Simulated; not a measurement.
Single-point calculation, with input and output: TiOsP

System: TiOsP (P1, 9 atoms in the cell).
Method: DFT PBE, scalar-relativistic, plane waves, PAW, no spin polarisation.

The structure derives from a Materials Project entry. Figures and captions count atoms from 1; the log counts them from 0 in places.

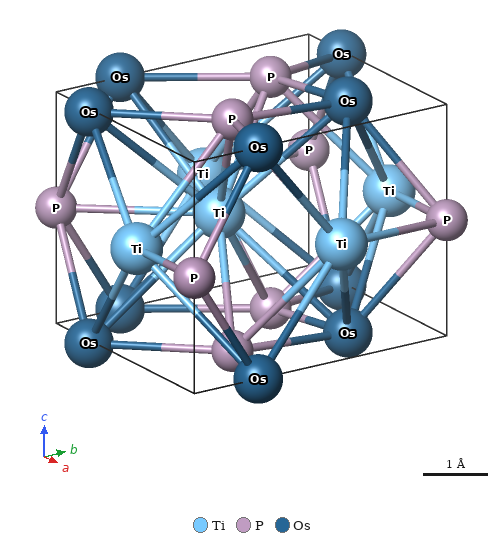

Figure 1. The input geometry (ball-and-stick view of the cell of the calculation, seen slightly off an axis). An atom can appear more than once, as a periodic image.

**The input**
```yaml
crystal:
  lattice:
    - [6.2322510196, 0.0, 0.0]
    - [-3.1161255098, 5.3972877057, 0.0]
    - [0.0, 0.0, 3.70937449]
  atoms:
    - { symbol: Ti, position: [0.41699242, 0.41699242, 0.5] }
    - { symbol: Ti, position: [0.58300758, 0.0, 0.5] }
    - { symbol: Ti, position: [0.0, 0.58300758, 0.5] }
    - { symbol: P, position: [0.66666667, 0.33333333, 0.0] }
    - { symbol: P, position: [0.33333333, 0.66666667, 0.0] }
    - { symbol: P, position: [0.0, 0.0, 0.5] }
    - { symbol: Os, position: [0.74674223, 0.74674223, 0.0] }
    - { symbol: Os, position: [0.2508510125, -0.0069631062, -0.0087053437] }
    - { symbol: Os, position: [0.0, 0.25325777, 0.0] }
basis:
  ecutwfc: 420
  fft_grid_basis: typed
kpoints:
  mp_grid: { grid: [6, 6, 10] }
hamiltonian:
  xc: pbe
  pseudopotentials: { kind: paw }
scf:
  occupations: { method: gaussian, width: 0.05 }
output:
  forces: true
  stress: true
  eigenvalues: true
  bader: true
  write_density: true
  volumetric_format: npy
```

Run on 2 threads of Arm Neoverse N1, 98 GiB of memory available, shared host.

Run as:
```bash
dft run input.yaml --threads 2 --pin off --max-ram 4096MiB --backend cpu --events-out ev --progress --plain --runs-dir out
```

**Output**
```
Engine: dft, aarch64-unknown-linux-gnu
Pseudopotentials: kind: paw
Pseudopotential: Ti, paw, valence charge 12, recommended cutoff 420 eV (normal), Ti.paw
Pseudopotential: P, paw, valence charge 5, recommended cutoff 420 eV (normal), P.paw
Pseudopotential: Os, paw, valence charge 16, recommended cutoff 420 eV (normal), Os.paw
Functional definition: PBE
  parameter kappa = 0.804
  parameter beta = 0.06672455060314922
  exchange = pbe_x(kappa = kappa, mu = beta*pi^2/3)
  correlation = pbe_c(beta = beta)
Crystal: 9 atoms, lattice volume = 124.773 Å³
Basis set: ecut = 420 eV, 2425 PW (Γ), exchange–correlation on 90×90×50 points (8 copies of the dense FFT grid, shifted against one another)
Bands: 60, of which v1, the nominal top of the filled ones, is band 50 counted from 1 (49 counted from 0)
Symmetry: 1 space group operations
Space group: P1 (ITA 1), of the structure as read, at distance tolerance 5.0e-5 Å
k-points: 184 of 360 (time reversal used)
Non-local potential: Ti, projectors of the file, l = 0: 3, l = 1: 2, l = 2: 3, l = 3: 1
Non-local potential: P, projectors of the file, l = 0: 2, l = 1: 2, l = 2: 2
Non-local potential: Os, projectors of the file, l = 0: 3, l = 1: 2, l = 2: 2, l = 3: 1
PAW form: soft (Blöchl's): semilocal exchange-correlation on the pseudo side does not see the compensation charge
PAW one-centre angular grid: Ti, 590 points (default); XC on 64 Gauss nodes
PAW one-centre angular grid: P, 110 points (default); XC on 64 Gauss nodes
PAW one-centre angular grid: Os, 590 points (default); XC on 64 Gauss nodes
Initial density: superposition of atomic densities (neutral atoms: chi_scale 0, normalization atom), corrected by the library's trained network
Initial wavefunctions: pseudopotential atomic-orbital guess
Functional: x = pbe(κ = 0.804, μ = 0.2195149727645171), c = pbe(β = 0.06672455060314922)
SCF iter   1: F=—  HF=-43927.206075 eV  |F-HF|=—  |Δ(HF+E_count)|=         —  Δρ=5.89e-3  dr2=3.32e-2  ethr=1.77e-3  ⟨swp⟩=6.5  Hψ=39215  notcnv=0  defer=1
preconditioner: auto → Kerker (q_TF=auto, 2.625 Å⁻¹)  [metal: Δε(μ)=0.001 eV  Ē_g=6.078 eV  σ=0.050 eV  W_gap=0.01  n_scr=32 (ndim 8)  ℏωp=23.7 eV  f_vac=0.000  D(μ)=9.33/eV (n_scr^D=112)]
SCF iter   2: F=—  HF=-43927.203084 eV  |F-HF|=—  |Δ(HF+E_count)|=   2.99e-3  Δρ=3.04e-3  dr2=8.45e-3  ethr=3.35e-5  ⟨swp⟩=2.0  Hψ=16757  notcnv=0  defer=661
SCF iter   3: F=—  HF=-43927.202517 eV  |F-HF|=—  |Δ(HF+E_count)|=   5.66e-4  Δρ=6.94e-4  dr2=5.93e-4  ethr=8.54e-6  ⟨swp⟩=2.1  Hψ=13579  notcnv=0  defer=661
SCF iter   4: F=—  HF=-43927.202457 eV  |F-HF|=—  |Δ(HF+E_count)|=   6.00e-5  Δρ=1.50e-4  dr2=3.12e-5  ethr=5.99e-7  ⟨swp⟩=2.0  Hψ=14036  notcnv=0  defer=661
SCF iter   5: F=—  HF=-43927.202343 eV  |F-HF|=—  |Δ(HF+E_count)|=   1.15e-4  Δρ=4.03e-5  dr2=1.68e-6  ethr=3.15e-8  ⟨swp⟩=2.0  Hψ=14502  notcnv=0  defer=661
SCF iter   6: F=—  HF=-43927.202343 eV  |F-HF|=—  |Δ(HF+E_count)|=   7.06e-8  Δρ=8.71e-6  dr2=1.13e-7  ethr=1.70e-9  ⟨swp⟩=2.7  Hψ=16966  notcnv=0  defer=661
SCF iter   7: F=-43927.202343 eV  HF=-43927.202343 eV  |F-HF|=3.33e-9  |Δ(HF+E_count)|=   1.07e-8  Δρ=2.13e-6  dr2=6.66e-9  ethr=1.01e-10  ⟨swp⟩=8.9  Hψ=38587  notcnv=0
SCF 1 converged in 7 iterations: F = -43927.202343 eV  dr2 = 6.66e-9
  greatest PAW one-centre occupation: 1.000 electrons in one spin orbital (limit 2), on the Os atom at site 6 (counted from 0), in its partial waves of l = 0
```

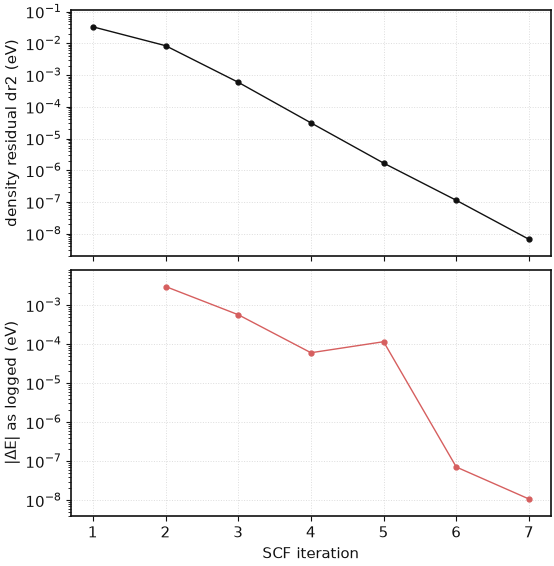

Figure 2. Convergence of the self-consistent field: density residual dr2 and size of the energy change against the SCF iteration. The residual falls at every step.

```
SCF converged after 7 iterations
Free energy (F): -43927.202343 eV
Harris-Foulkes:  -43927.202343 eV  (|F-HF|=3.33e-9)
Internal energy: -43927.191222 eV  (E = F + TS)
E sigma→0 (E₀):  -43927.196782 eV
Entropy (-TS):   -0.011121 eV (-1.236 meV/atom)
Fermi energy:    18.577740 eV
--- Per-component energies (eV) ---
  E_band       = -681.199525
  E_kinetic    = 2745.243513
  E_local      = -5786.092597  (includes V_loc(G=0)·N_el)
  E_nonlocal   = 114.516859
  E_hartree    = 2414.604307
  E_xc         = -1290.428985
  E_vxc        = -1418.448023  (∫ρ·V_xc dr)
  E_paw        = -31887.461938  (= ΣΔE_a)
  E_vpaw       = -1165.627021  (= ΣTr[D̂ρ^β])
  E_aug_tail   = 0.000178  (compensation charges beyond the density's cutoff)
  E_ewald      = -10237.572559
  E_smearing   = -0.011121  (= −TS)
  E_closure    = -0.000000  (closes the sum)
  Σ components = -43927.202343   (vs F -43927.202343, Δ=0.00e0)
--- Forces (eV/Å), atoms counted from 1 ---
  atom   1  Ti    -0.03773421    -0.05718446    -0.02015226
  atom   2  Ti     0.04149617    -0.04762417    -0.02290850
  atom   3  Ti     0.00266405    -0.00778807    -0.02387617
  atom   4  P     -0.05663979    -0.16190243     0.00430861
  atom   5  P      0.12743613    -0.21819715     0.01068794
  atom   6  P      0.00789168     0.03887122    -0.18025094
  atom   7  Os     0.03198495     0.05140199     0.06388638
  atom   8  Os    -0.32543782     0.67129331     0.10671027
  atom   9  Os     0.20833838    -0.26886832     0.06159262
  max |Σ_I F_I| component: 2.05e-6 eV/Å
--- Stress (GPa, compression-positive) ---
        3.394534      -0.159038      -0.185784
       -0.159038       3.479949      -0.002975
       -0.185784      -0.002975       2.100747
  P = ⅓ Tr σ = 2.9917 GPa (29.917 kbar)
--- Band table (eV; the first three rows and the last of 184) ---
  k-point 0: bands = ["-67.4033", "-67.3802", "-67.3734", "-38.6411", "-38.6255", "-38.6206", "-27.2879", "-27.0555", "-27.0488", "-26.8817", "-26.8656", "-26.8366", "-26.7879", "-26.7408", "-26.7344", "-14.9883", "-14.9684", "-14.9515", "-14.9476", "-14.9289", "-14.9248", "-14.8559", "-14.8208", "-14.8163", "4.6872", "6.4778", "7.0298", "11.5557", "11.5626", "11.8229", "12.2405", "12.2599", "13.4046", "13.6763", "13.7210", "13.7403", "14.5547", "14.5750", "15.4380", "15.4744", "15.6423", "15.8840", "16.2168", "16.2405", "16.5061", "16.5555", "18.2474", "18.5605", "18.5870", "18.9860", "19.0032", "19.3568", "19.4294", "19.5052", "19.9384", "19.9773", "20.1983", "20.3019", "20.3768", "20.4496"]
  k-point 1: bands = ["-67.4033", "-67.3802", "-67.3734", "-38.6410", "-38.6253", "-38.6204", "-27.2877", "-27.0557", "-27.0489", "-26.8815", "-26.8654", "-26.8364", "-26.7896", "-26.7427", "-26.7364", "-14.9878", "-14.9731", "-14.9545", "-14.9506", "-14.9281", "-14.9239", "-14.8562", "-14.8206", "-14.8161", "4.7805", "6.4982", "7.0291", "11.6429", "11.6527", "11.7490", "12.3039", "12.3226", "13.3202", "13.6394", "13.6816", "13.6991", "14.5704", "14.5834", "15.1947", "15.2221", "15.3939", "15.9613", "16.1889", "16.2126", "16.8375", "16.9006", "18.3485", "18.5124", "18.5250", "18.9393", "19.0272", "19.0354", "19.5850", "19.6644", "19.9006", "19.9443", "20.3071", "20.3706", "20.4287", "20.5023"]
  k-point 2: bands = ["-67.4033", "-67.3801", "-67.3734", "-38.6406", "-38.6247", "-38.6198", "-27.2870", "-27.0561", "-27.0493", "-26.8810", "-26.8649", "-26.8359", "-26.7941", "-26.7477", "-26.7414", "-14.9868", "-14.9854", "-14.9624", "-14.9582", "-14.9258", "-14.9215", "-14.8567", "-14.8201", "-14.8156", "5.0455", "6.5427", "7.0272", "11.5488", "11.8881", "11.8946", "12.4634", "12.4813", "12.9894", "13.5159", "13.5537", "13.5917", "14.6497", "14.6616", "14.8899", "14.9039", "15.1138", "16.0285", "16.2011", "16.2280", "17.2026", "17.2834", "18.4774", "18.4845", "18.4949", "18.5091", "19.0677", "19.0763", "19.6743", "19.8098", "19.8889", "19.9309", "20.1548", "20.2796", "20.3178", "20.9038"]
  k-point 183: bands = ["-67.4031", "-67.3799", "-67.3732", "-38.6324", "-38.6302", "-38.6185", "-27.2834", "-27.0519", "-27.0505", "-26.8871", "-26.8665", "-26.8312", "-26.8085", "-26.7604", "-26.7523", "-14.9997", "-14.9981", "-14.9810", "-14.9519", "-14.9126", "-14.8904", "-14.8718", "-14.8645", "-14.8188", "6.2522", "6.7082", "6.7622", "10.0026", "11.8512", "12.0145", "12.3511", "12.6887", "13.0751", "13.2526", "13.6285", "13.8255", "15.2038", "15.5405", "15.5965", "15.6976", "15.7846", "15.8120", "16.2707", "16.5102", "16.5896", "17.0262", "17.1877", "17.3605", "17.5444", "17.5905", "19.1102", "19.3181", "19.6143", "19.6932", "20.3235", "20.3403", "20.5675", "20.6905", "20.7295", "20.7534"]
--- Bader charges: 9 sites ---
  site symbol  charge [e]  shift [e]
     0     Ti      1.4125     0.0042
     1     Ti      1.4147     0.0042
     2     Ti      1.4164     0.0043
     3      P     -0.9953     0.0011
     4      P     -0.9687     0.0011
     5      P     -0.5439     0.0013
     6     Os     -0.5741     0.0031
     7     Os     -0.5798     0.0031
     8     Os     -0.5817     0.0030
  estimated error of the sums over rays = 8.8e-4 e
```

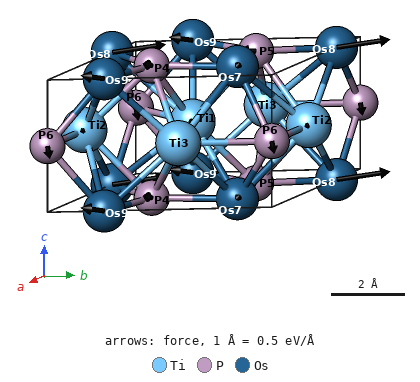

Figure 3. Forces on the atoms as black arrows (ball-and-stick view of the cell of the calculation, seen slightly off an axis; atoms are numbered from 1 in the order of the input); the smallest are left out. The largest act on Os8 (0.75 eV/Å); Os9 (0.35 eV/Å); P5 (0.25 eV/Å). The geometry is not a stationary point of this energy.

**Key numbers**

| quantity | value |
| --- | --- |
| outcome | converged |
| space group (tolerance 0.01 Å) | P1 (1) |
| electrons treated | 99 |
| free energy | −43927.2023 eV |
| Fermi energy | 18.578 eV |
| gap on the k-point mesh | none (metallic) |
| pressure | 2.99 GPa |
| largest force (length of the vector) | 0.754 eV/Å |
| wall time | 3.6 min (CPU time 7.2 min) |
| peak memory | 1.1 GiB |

**Notes**

Spin–orbit coupling is left out, which matters for Os.
